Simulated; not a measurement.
**CH₉GaSi₂: one molecule under many settings**

Aim: run CH₉GaSi₂ under a spread of inputs, and see what each costs and gives.

Computed with an electronic-structure code, Gaussian basis. Level: the settings change from run to run.

## Step 1: The geometry

The structure was relaxed beforehand with PBE0-D4 in a triple-zeta def2 set.

SMILES `[CH3][Ga]([SiH3])[SiH3]`, 13 atoms, charge 0, spin multiplicity 1.

Atoms are counted from 1 here; the program's logs count them from 0.

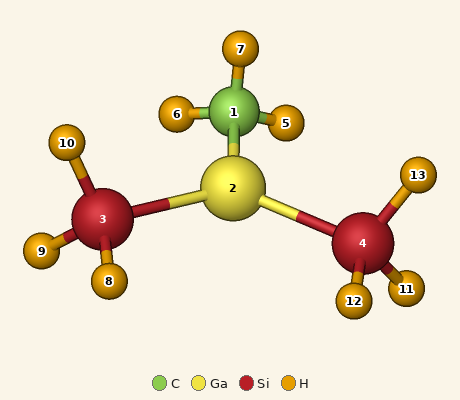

The geometry (carbon green, gallium yellow, silicon red, hydrogen amber); atoms are numbered from 1 in the order of the file.

## Step 2: revPBE0/ANO-RCC-VTZP

This run has D3(BJ) with three-body dispersion.

The input, in.yaml:

```yaml
crystal:
  periodic: [false, false, false]
  atoms:
    - {symbol: C, position_ang: [-0.038975, 1.756098, -1.157175]}
    - {symbol: Ga, position_ang: [-0.035084, 0.115257, -0.056580]}
    - {symbol: Si, position_ang: [0.914301, 0.208813, 2.171193]}
    - {symbol: Si, position_ang: [-0.902320, -1.932661, -1.019489]}
    - {symbol: H, position_ang: [-0.844220, 1.754523, -1.893242]}
    - {symbol: H, position_ang: [-0.107641, 2.657979, -0.547016]}
    - {symbol: H, position_ang: [0.908839, 1.800287, -1.704760]}
    - {symbol: H, position_ang: [0.787928, -1.069195, 2.924611]}
    - {symbol: H, position_ang: [0.267580, 1.280259, 2.983487]}
    - {symbol: H, position_ang: [2.367438, 0.540788, 2.091164]}
    - {symbol: H, position_ang: [-2.318457, -1.751718, -1.453664]}
    - {symbol: H, position_ang: [-0.860029, -3.093767, -0.088423]}
    - {symbol: H, position_ang: [-0.118861, -2.301665, -2.235106]}
basis:
  gaussian: {orbitals: ANO-RCC-VTZP}
hamiltonian: {xc: {name: revPBE0}, dispersion: d3bjatm}
output: {forces: true}
```

On the command line:

```console
$ dft run in.yaml --threads 2 --pin off --events-out ev --progress --plain --max-ram 32768MiB --backend cpu
```

The log of the run, shortened:

```text
Functional definition: revPBE0
  name "revPBE0"
  cite "Zhang & Yang, Phys. Rev. Lett. 80, 890 (1998) doi:10.1103/PhysRevLett.80.890"
  cite "Adamo & Barone, J. Chem. Phys. 110, 6158 (1999) doi:10.1063/1.478522"
  cite "Perdew, Burke & Ernzerhof, Phys. Rev. Lett. 77, 3865 (1996) doi:10.1103/PhysRevLett.77.3865"
[...]
2006 factors; their error is unknown
[...]
mean field -69862.67375713 eV, -2567.4059059534 hartree, gradient 4.5e-5 eV, S^2 0.000000; 0 other end points of the search recorded, 0 dependent functions left out
[...]
reference -69862.67382787 eV, -2567.4059085530 hartree; 37, 37 occupied and 230, 230 virtual orbitals, 2006 factors
Total energy: -69863.22005037 eV, -2567.4259818598 hartree
Relativity: scalar
Atom 0 at    -0.038975     1.756098    -1.157175 Å, force     0.009344     0.001862    -0.006009 eV/Å
Atom 1 at    -0.035084     0.115257    -0.056580 Å, force     0.001022    -0.000580    -0.000998 eV/Å
Atom 2 at     0.914301     0.208813     2.171193 Å, force    -0.019153    -0.005418    -0.049845 eV/Å
Atom 3 at    -0.902320    -1.932661    -1.019489 Å, force     0.021452     0.043930     0.022047 eV/Å
Atom 4 at    -0.844220     1.754523    -1.893242 Å, force    -0.000262    -0.012165     0.013733 eV/Å
Atom 5 at    -0.107641     2.657979    -0.547016 Å, force    -0.003520    -0.016467     0.008025 eV/Å
Atom 6 at     0.908839     1.800287    -1.704760 Å, force    -0.004759    -0.011009     0.009968 eV/Å
Atom 7 at     0.787928    -1.069195     2.924611 Å, force    -0.005263    -0.018234     0.007590 eV/Å
Atom 8 at     0.267580     1.280259     2.983487 Å, force    -0.015399     0.015770     0.004021 eV/Å
Atom 9 at     2.367438     0.540788     2.091164 Å, force     0.019142     0.003738    -0.008731 eV/Å
Atom 10 at    -2.318457    -1.751718    -1.453664 Å, force    -0.019633     0.010224    -0.001195 eV/Å
Atom 11 at    -0.860029    -3.093767    -0.088423 Å, force     0.001434    -0.012452     0.016107 eV/Å
Atom 12 at    -0.118861    -2.301665    -2.235106 Å, force     0.015596     0.000803    -0.014712 eV/Å
Dipole moment:    -0.008382     0.163921    -0.104415 e Å
```

Wall time 27 s (2 threads, shared host); peak memory 1.4 GiB.

Largest force 0.054 eV/Å, dipole 0.93 D.

## Step 3: r2SCANh/def2-SVP

This run has multiplicity 3, D4 dispersion, high accuracy, the search for lower states set to full.

Edit in.yaml of step 2 so:

```diff
@@ -17,4 +17,7 @@
 basis:
-  gaussian: {orbitals: ANO-RCC-VTZP}
-hamiltonian: {xc: {name: revPBE0}, dispersion: d3bjatm}
+  gaussian: {orbitals: def2-SVP}
+magnetization: {spin_polarized: true, initial_magnetization: 2}
+hamiltonian: {xc: {name: r2SCANh}, dispersion: d4}
+accuracy: high
+scf: {lower_state_search: full}
 output: {forces: true}
```

Same command.

The log of the run, shortened:

```text
Functional definition: r2SCANh
  name "r2SCANh"
  cite "Bursch, Neugebauer, Ehlert & Grimme, J. Chem. Phys. 156, 134105 (2022) doi:10.1063/5.0086040"
  cite "Furness, Kaplan, Ning, Perdew & Sun, J. Phys. Chem. Lett. 11, 8208 (2020) doi:10.1021/acs.jpclett.0c02405"
  cite "Furness, Kaplan, Ning, Perdew & Sun, J. Phys. Chem. Lett. 11, 9248 (2020) doi:10.1021/acs.jpclett.0c03077"
  parent r2scan
[...]
2808 factors; integrals over basis functions are off by at most 1.3e-8 eV
[...]
mean field -69298.45463581 eV, -2546.6712356865 hartree, gradient 8.7e-8 eV, S^2 2.009585; 12 other end points of the search recorded, 0 dependent functions left out
[...]
reference -69298.45463865 eV, -2546.6712357908 hartree; 38, 36 occupied and 89, 91 virtual orbitals, 2808 factors
Total energy: -69298.53300008 eV, -2546.6741155202 hartree
[...]
Atom 3 at    -0.902320    -1.932661    -1.019489 Å, force    -0.006273    -0.689536     0.307822 eV/Å
Atom 4 at    -0.844220     1.754523    -1.893242 Å, force    -0.312874     0.035036    -0.101391 eV/Å
Atom 5 at    -0.107641     2.657979    -0.547016 Å, force    -0.161663     0.223286     0.183107 eV/Å
Atom 6 at     0.908839     1.800287    -1.704760 Å, force     0.106598     0.093401    -0.127150 eV/Å
Atom 7 at     0.787928    -1.069195     2.924611 Å, force    -0.073617    -0.094258    -0.103298 eV/Å
Atom 8 at     0.267580     1.280259     2.983487 Å, force    -0.166697     0.141573    -0.172385 eV/Å
Atom 9 at     2.367438     0.540788     2.091164 Å, force     0.074124     0.069968    -0.173079 eV/Å
Atom 10 at    -2.318457    -1.751718    -1.453664 Å, force    -0.060441     0.250034     0.018363 eV/Å
Atom 11 at    -0.860029    -3.093767    -0.088423 Å, force     0.064871     0.064533     0.132514 eV/Å
Atom 12 at    -0.118861    -2.301665    -2.235106 Å, force     0.136864     0.153415    -0.074756 eV/Å
Dipole moment:     0.022306    -0.050916     0.020453 e Å
```

Wall time 2.4 min (2 threads, shared host); peak memory 1.2 GiB.

Largest force 0.833 eV/Å, dipole 0.28 D, ⟨S²⟩ 2.010.

## Step 4: MP2/STO-3G

Set apart from the defaults: charge +1, multiplicity 2, restricted open-shell orbitals, a grid of angular degree 11, finite nuclei.

Edit in.yaml of step 3 so:

```diff
@@ -17,7 +17,7 @@
 basis:
-  gaussian: {orbitals: def2-SVP}
-magnetization: {spin_polarized: true, initial_magnetization: 2}
-hamiltonian: {xc: {name: r2SCANh}, dispersion: d4}
-accuracy: high
-scf: {lower_state_search: full}
+  gaussian: {orbitals: STO-3G, final_grid: {core_spheres: 5, valence_spheres: 4, degree: 11}, nuclear_model: gaussian}
+total_charge: 1
+magnetization: {spin_polarized: false, initial_magnetization: 1}
+hamiltonian: {xc: {name: HF}}
+correlation: {method: mp2}
 output: {forces: true}
```

Same command.

The log of the run, shortened:

```text
Functional definition: HF
  name "HF"
  cite "Fock, Z. Phys. 61, 126 (1930) doi:10.1007/BF01340294"
  parent pbe
[...]
556 factors; integrals over basis functions are off by at most 9.3e-5 eV
[...]
mean field -68428.63555398 eV, -2514.7059740137 hartree, gradient 7.5e-7 eV, S^2 0.750000; 9 other end points of the search recorded, 0 dependent functions left out
[...]
20 core orbitals not correlated: weight in the atoms' cores, before any rotation towards them, 0.999 or more for the frozen orbitals, at most 0.001 for the correlated occupied ones
reference -68428.63555398 eV, -2514.7059740137 hartree; 17, 16 occupied and 13, 14 virtual orbitals, 556 factors
second order -4.43226848 eV of doubles, -0.00064611 eV of singles
[...]
Total energy: -68433.06846856 eV, -2514.8688806198 hartree
Atom 0 at    -0.038975     1.756098    -1.157175 Å, force    -0.125666    -0.157519     0.170434 eV/Å
[...]
Atom 3 at    -0.902320    -1.932661    -1.019489 Å, force    -1.209717    -2.659205    -1.504124 eV/Å
Atom 4 at    -0.844220     1.754523    -1.893242 Å, force    -0.338180    -0.056573    -0.291946 eV/Å
Atom 5 at    -0.107641     2.657979    -0.547016 Å, force    -0.014685     0.340600     0.298166 eV/Å
Atom 6 at     0.908839     1.800287    -1.704760 Å, force     0.471733    -0.024836    -0.239626 eV/Å
Atom 7 at     0.787928    -1.069195     2.924611 Å, force    -0.144461     0.868317    -1.057902 eV/Å
Atom 8 at     0.267580     1.280259     2.983487 Å, force     0.262000    -0.808844    -1.056687 eV/Å
Atom 9 at     2.367438     0.540788     2.091164 Å, force    -1.257996    -0.272609    -0.403348 eV/Å
Atom 10 at    -2.318457    -1.751718    -1.453664 Å, force     1.211669     0.291267     0.530611 eV/Å
Atom 11 at    -0.860029    -3.093767    -0.088423 Å, force     0.177745     1.301349    -0.413408 eV/Å
Atom 12 at    -0.118861    -2.301665    -2.235106 Å, force    -0.384880     0.688690     1.095536 eV/Å
Dipole moment:     0.008900     0.094314    -0.067211 e Å
```

Wall time 14 s (2 threads, shared host).

Largest force 3.287 eV/Å.

## Step 5: wB97X-V/aug-cc-pVTZ

This run has density fitting with def2-universal-jkfit.

Edit in.yaml of step 4 so:

```diff
@@ -17,7 +17,4 @@
 basis:
-  gaussian: {orbitals: STO-3G, final_grid: {core_spheres: 5, valence_spheres: 4, degree: 11}, nuclear_model: gaussian}
-total_charge: 1
-magnetization: {spin_polarized: false, initial_magnetization: 1}
-hamiltonian: {xc: {name: HF}}
-correlation: {method: mp2}
+  gaussian: {orbitals: aug-cc-pVTZ, fitting: {mean_field: def2-universal-jkfit}}
+hamiltonian: {xc: {name: wB97X-V}}
 output: {forces: true}
```

On the command line:

```console
$ dft run in.yaml --threads 2 --pin off --events-out ev --progress --plain --max-ram 32768MiB --backend cuda --devices 0, --max-vram 18GiB
```

The log of the run, shortened:

```text
Functional definition: wB97X-V
  name "wB97X-V"
  cite "Mardirossian & Head-Gordon, Phys. Chem. Chem. Phys. 16, 9904 (2014) doi:10.1039/C3CP54374A"
  cite "Becke, J. Chem. Phys. 107, 8554 (1997) doi:10.1063/1.475007"
  cite "Vydrov & Van Voorhis, J. Chem. Phys. 133, 244103 (2010) doi:10.1063/1.3521275"
[...]
      + integral(e_c_pw_opposite_spin*poly(b97_u_opposite, cos0, cos1)) + vv10(b, c)
759 factors; integrals over basis functions are off by at most 1.1e0 eV
759 factors; integrals over basis functions are off by at most 8.8e-4 eV
[...]
mean field -69311.31855999 eV, -2547.1439761805 hartree, gradient 1.9e-5 eV, S^2 0.000000; 0 other end points of the search recorded, 0 dependent functions left out
[...]
reference -69311.31855569 eV, -2547.1439760225 hartree; 37, 37 occupied and 375, 375 virtual orbitals, 759 factors
Total energy: -69311.31855569 eV, -2547.1439760225 hartree
[...]
Atom 3 at    -0.902320    -1.932661    -1.019489 Å, force     0.000797     0.013374    -0.014198 eV/Å
Atom 4 at    -0.844220     1.754523    -1.893242 Å, force    -0.015299     0.016918    -0.021052 eV/Å
Atom 5 at    -0.107641     2.657979    -0.547016 Å, force    -0.003833     0.030491     0.000046 eV/Å
Atom 6 at     0.908839     1.800287    -1.704760 Å, force     0.015415     0.014192    -0.017929 eV/Å
Atom 7 at     0.787928    -1.069195     2.924611 Å, force    -0.003147    -0.008291     0.004962 eV/Å
Atom 8 at     0.267580     1.280259     2.983487 Å, force    -0.004474    -0.000170     0.000073 eV/Å
Atom 9 at     2.367438     0.540788     2.091164 Å, force     0.001824    -0.002309     0.001347 eV/Å
Atom 10 at    -2.318457    -1.751718    -1.453664 Å, force    -0.002925     0.000323     0.003269 eV/Å
Atom 11 at    -0.860029    -3.093767    -0.088423 Å, force    -0.000090    -0.006361     0.007716 eV/Å
Atom 12 at    -0.118861    -2.301665    -2.235106 Å, force     0.001741    -0.002560     0.000312 eV/Å
Dipole moment:    -0.009251     0.153453    -0.096859 e Å
```

It took 6 s on 1 × H100 (card shared with other runs) with 2 threads, shared host; peak host memory 0.95 GiB.

Largest force 0.098 eV/Å, dipole 0.87 D.

(Continued in part 2 of 2.)

Hardware used for the timed runs behind this: 2 threads (processor not recorded), plus one NVIDIA H100 GPU for one of the runs. Some GPUs were shared with other jobs. The program was a development build.
